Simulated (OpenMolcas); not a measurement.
Multiconfigurational calculation for Yb³⁺

Yb³⁺, among 6 point charges of −1.5 e at 2.28 Å, tetragonal octahedron (D4h), axial distortion 0.95, whose field is part of the energies. Computed at this level: state-averaged SS-CASPT2, IPEA shift 0.25, imaginary shift 0.1 hartree, closed shells 5s 5p correlated, active space 13 electrons in the shell 4f, basis ANO-RCC-VDZP, DKH2 scalar Hamiltonian, spin-orbit coupling by RASSI with atomic mean-field integrals (OpenMolcas).

## The input
```
&GATEWAY
Coord
1

Yb 0.0 0.0 0.0
Basis=ANO-RCC-VDZP
Group=XYZ
NoMove
AngMom=0.0 0.0 0.0
AMFI
XField
3 Angstrom 0
2.280000 0.000000 0.000000 -1.500000
0.000000 2.280000 0.000000 -1.500000
0.000000 0.000000 2.166000 -1.500000
&SEWARD
&RASSCF
FileOrb=start.orb
Symmetry=2
Spin=2
nActEl=13 0 0
Inactive=15 12
Ras2=0 7
CIRoot=7 7 1
SDav=7
CIMx=300
Iter=120 100
PrWF=0.3
OrbListing=Nothing
MaxOrb=0
>>> COPY $Project.JobIph JOB001
&RASSI
NrOfJobIphs=1 7
1 2 3 4 5 6 7
IphNames
JOB001
EJob
SpinOrbit
DIPRint=1.0
SOCoupling=1000.0
Subsets=2
Property=9
'ANGMOM' 1 'ANGMOM' 2 'ANGMOM' 3 'MLTPL  1' 1 'MLTPL  1' 2 'MLTPL  1' 3
'AMFI' 1 'AMFI' 2 'AMFI' 3
SOProperty=3
'ANGMOM' 1 'ANGMOM' 2 'ANGMOM' 3
>>> COPY JOB001 $Project.JobIph
&CASPT2
Multistate=7 1 2 3 4 5 6 7
NoMult
Frozen=14 9
IPEA=0.25
Imaginary=0.1
MaxIter=60
WThr=0.0 0.3 0.05
PrWF=0.5
NoMix
```

The file start.orb holds starting orbitals from an earlier step. A driver script formed the levels outside the program, from RASSI's spin-orbit matrix and the CASPT2 energies (for multi-state variants, the effective Hamiltonian), averaged over the components of each term or state. The log and the time are those of the CASPT2 step.

## Log (extracts)
```
--- CASPT2 ---
Orbital specifications:
      -----------------------

      Symmetry species                           1   2
                                                ag  au
      Frozen orbitals                           14   9
      Inactive orbitals                          1   3
      Active orbitals                            0   7
      Secondary orbitals                        21  13
      Deleted orbitals                           0   0
      Number of basis functions                 36  32
Type of calculation                        SS-CASPT2
      Fock operator                              state-specific
      IPEA shift                                 0.25
      Real shift                                 0.00
      Imaginary shift                            0.10
      The input orbitals will be transformed to quasi-canonical
Reference energy:      -14051.4126591040
      E2 (Non-variational):      -0.7825932169
      Shift correction:          -0.0001801012
      E2 (Variational):          -0.7827733181
      Total energy:          -14052.1954324221
      Residual norm:              0.0000000376
      Reference weight:           0.90275
      Contributions to the CASPT2 correlation energy
      Active & Virtual Only:         -0.4700863386
      One Inactive Excited:          -0.1915117535
      Two Inactive Excited:          -0.1209951248
Reference energy:      -14051.4116133761
      E2 (Non-variational):      -0.7827065574
      Shift correction:          -0.0001803444
      E2 (Variational):          -0.7828869018
      Total energy:          -14052.1945002779
      Residual norm:              0.0000008402
      Reference weight:           0.90267
      Contributions to the CASPT2 correlation energy
      Active & Virtual Only:         -0.4700920865
      One Inactive Excited:          -0.1916076306
      Two Inactive Excited:          -0.1210068402
::    CASPT2 Root  1     Total energy: -14052.19543242
::    CASPT2 Root  2     Total energy: -14052.19450028
::    CASPT2 Root  3     Total energy: -14052.19450016
::    CASPT2 Root  4     Total energy: -14052.19228145
::    CASPT2 Root  5     Total energy: -14052.19228067
::    CASPT2 Root  6     Total energy: -14052.19228040
::    CASPT2 Root  7     Total energy: -14052.19084769
```

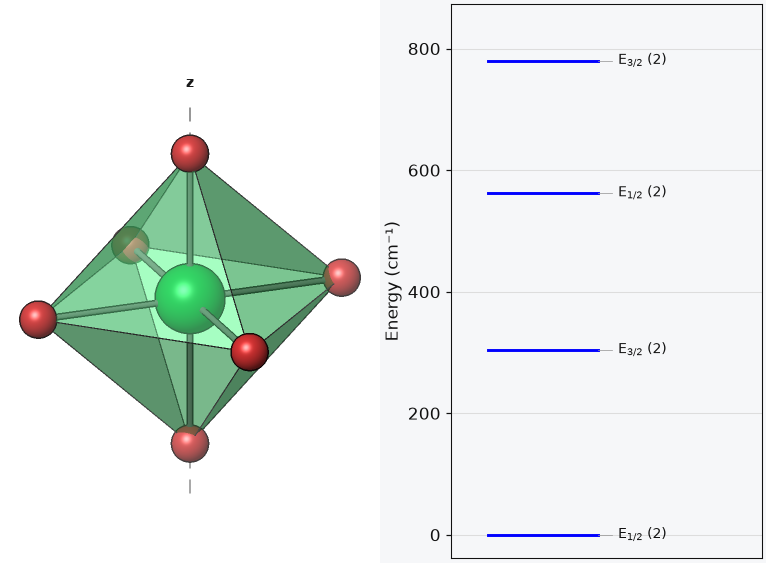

*Yb³⁺ (4f¹³) among 6 point charges of −1.5 e at 2.28 Å, arranged as: tetragonal octahedron (D4h), axial distortion 0.95, with its levels. Labels give the representation in O, Td, D4 or D3 as the site allows (double group for half-integer spin) where it could be assigned and, in brackets, the degeneracy; spin-free states, where drawn, share the zero of the spin-orbit levels.*

The ground level is E₁/₂, a Kramers doublet, 100 % from states of spin multiplicity 2, effective J = 3.50, with |mJ| = 1/2 the largest share (96 %). Its principal g values are 0.79, 4.40 and 4.40, easy-plane. The next level lies at 304 cm⁻¹ (E₃/₂). The lowest J multiplet spreads over 780 cm⁻¹.

## Results in brief

| quantity | value |
| --- | --- |
| outcome | converged |
| energy of the lowest spin-free term | −14052.19543 hartree |
| energy of the lowest spin-orbit level | −14052.21561 hartree |
| CASPT2 correlation energy | −0.7828 hartree |
| largest spread among components of a term | 0.1 cm⁻¹ |
| lowest reference weight | 0.903 |
| hardware | 1 CPU thread, shared host |
| wall time | 1.5 s |

## Remarks

Limits: point charges have no covalency.
